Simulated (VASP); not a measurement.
# Where the states of NbAs lie

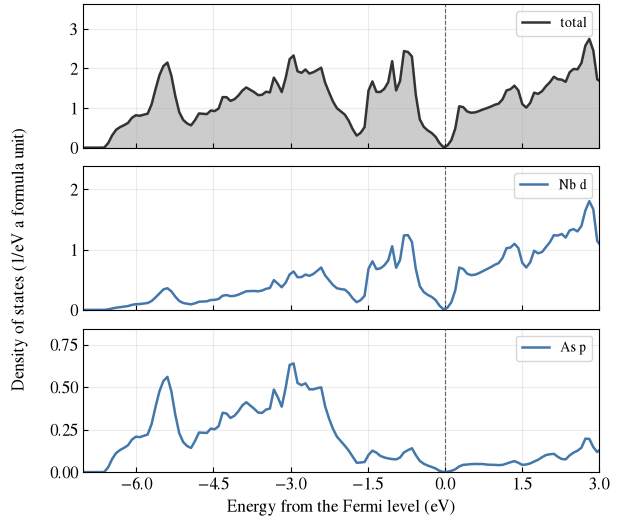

NbAs in the tetragonal space group I4₁md; a = 3.454 Å and c = 11.780 Å. Computed with r²SCAN in VASP (12 × 12 × 12 k-points). The cell was relaxed with r²SCAN. Zero is the Fermi level.

The density of states at the Fermi level is 0.0081 per eV and formula unit; within 0.3 eV of it the states are mostly Nb d (about 65 %). That is little: over the 2 eV below, the mean is 1.1, so the Fermi level sits in a dip. The filled states reach without a break from zero down to about −6.5 eV and hold 8 electrons a formula unit. The run's other 10 electrons a formula unit lie deeper. Shares are parts of the total, and like the curves by orbital they count only what lies inside spheres round the atoms. The run leaves out spin–orbit coupling, which splits some of these states by up to a few tenths of an eV.

Cost of the run (VASP, SCF and DOS, r2SCAN, NbAs, 4 atoms, k-mesh 12×12×12, cutoff 400 eV): 12 min of wall time on 4 MPI ranks of AMD EPYC 7R43 (Zen 3), shared host.
